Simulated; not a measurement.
**CH₅FNSi: single-point calculation**

CH₅FNSi, multiplicity 2, computed with UKS SPW92/STO-3G.

Some settings of this run were made unusual or wrong on purpose. The geometry comes from this level: PBE0-D4/def2-TZVP. Figures and captions count atoms from 1; the log counts them from 0 in places.

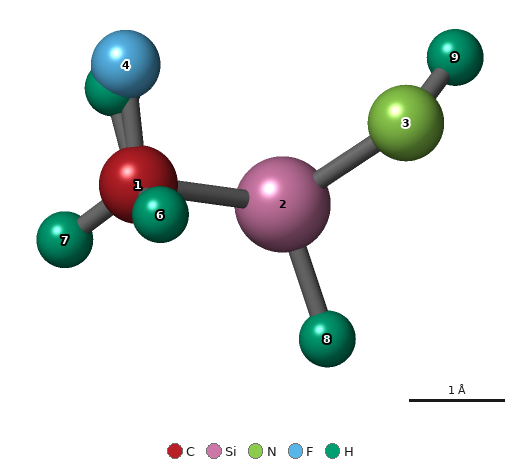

*The input geometry (ball-and-stick view, seen at a tilt; atoms are numbered from 1 in the order of the input).*

Input
```yaml
crystal:
  periodic: [false, false, false]
  atoms:
    - {symbol: C, position_ang: [-0.392424, 1.157474, -0.344857]}
    - {symbol: Si, position_ang: [-0.126051, -0.614150, 0.157972]}
    - {symbol: N, position_ang: [1.322962, -0.791658, 1.013345]}
    - {symbol: F, position_ang: [0.675324, 1.429798, -0.989049]}
    - {symbol: H, position_ang: [0.375324, 1.379798, -1.039049]}
    - {symbol: H, position_ang: [-0.382451, 1.725910, 0.513803]}
    - {symbol: H, position_ang: [-1.341799, 1.160428, -0.893420]}
    - {symbol: H, position_ang: [-1.187350, -1.124659, 1.088332]}
    - {symbol: H, position_ang: [2.037579, -1.500602, 0.686878]}
basis:
  gaussian: {orbitals: STO-3G}
magnetization: {spin_polarized: true, initial_magnetization: 1}
hamiltonian: {xc: {name: SPW92}}
output: {forces: true}
```

Hardware: 4 threads of Arm Neoverse V2, 23 GiB of memory available, shared host.

Run as:
```bash
dft run in.yaml --threads 4 --pin off --events-out ev --progress --plain --max-ram 10444MiB
```

The program's output
```
Functional definition: SPW92
  name "SPW92"
  cite "Dirac, Proc. Camb. Phil. Soc. 26, 376 (1930) doi:10.1017/S0305004100016108"
  cite "Slater, Phys. Rev. 81, 385 (1951) doi:10.1103/PhysRev.81.385"
  cite "Perdew & Wang, Phys. Rev. B 45, 13244 (1992) doi:10.1103/PhysRevB.45.13244"
  exchange = slater_x
  correlation = pw_c
377 factors; integrals over basis functions are off by at most 2.4e-5 eV
mean field evaluation 1: about -12830.7469 eV, gradient 3.2e1 eV
mean field evaluation 2: about -12689.1529 eV, gradient 1.1e2 eV
mean field evaluation 4: about -12824.3433 eV, gradient 3.8e1 eV
mean field evaluation 8: about -12840.6883 eV, gradient 6.3e0 eV
mean field evaluation 16: about -12839.5620 eV, gradient 9.4e0 eV
mean field evaluation 32: about -12837.3612 eV, gradient 4.8e0 eV
mean field -12841.05519018 eV, -471.9000742593 hartree, gradient 1.2e-5 eV, S^2 0.755245; 6 other end points of the search recorded, 0 dependent functions left out
the calculation of the forces begins
reference -12841.05520959 eV, -471.9000749728 hartree; 21, 20 occupied and 8, 9 virtual orbitals, 377 factors
Total energy: -12841.05520959 eV, -471.9000749728 hartree
Atom 0 at    -0.392424     1.157474    -0.344857 Å, force   -25.948512    -9.334677    21.464566 eV/Å
Atom 1 at    -0.126051    -0.614150     0.157972 Å, force     1.198640    -2.983243     0.630972 eV/Å
Atom 2 at     1.322962    -0.791658     1.013345 Å, force     0.065097     0.856854    -0.655959 eV/Å
Atom 3 at     0.675324     1.429798    -0.989049 Å, force   851.733919   141.922183   137.633083 eV/Å
Atom 4 at     0.375324     1.379798    -1.039049 Å, force  -825.966716  -134.540324  -160.340918 eV/Å
Atom 5 at    -0.382451     1.725910     0.513803 Å, force    -0.126351     2.654781     2.111862 eV/Å
Atom 6 at    -1.341799     1.160428    -0.893420 Å, force    -0.273275     0.656630    -0.151618 eV/Å
Atom 7 at    -1.187350    -1.124659     1.088332 Å, force    -0.443862     0.790002    -0.981987 eV/Å
Atom 8 at     2.037579    -1.500602     0.686878 Å, force    -0.238940    -0.022206     0.290000 eV/Å
Dipole moment:    -0.368954     0.475057    -0.634046 e Å
```

What the run reported

| quantity | value |
| --- | --- |
| outcome | converged |
| total energy | −12841.0552 eV |
| ⟨S²⟩ | 0.755 |
| SCF solution under orbital rotations | stable |
| largest force (length of the vector) | 874.377 eV/Å |
| dipole moment | 4.20 D |
| wall time | 0.65 s (CPU time 2.1 s) |
| peak memory | 0.38 GiB |

Diagnosis

The input was spoiled on purpose: two atoms are placed far too close. The program still converged, but the numbers can't be taken as results for the intended system.
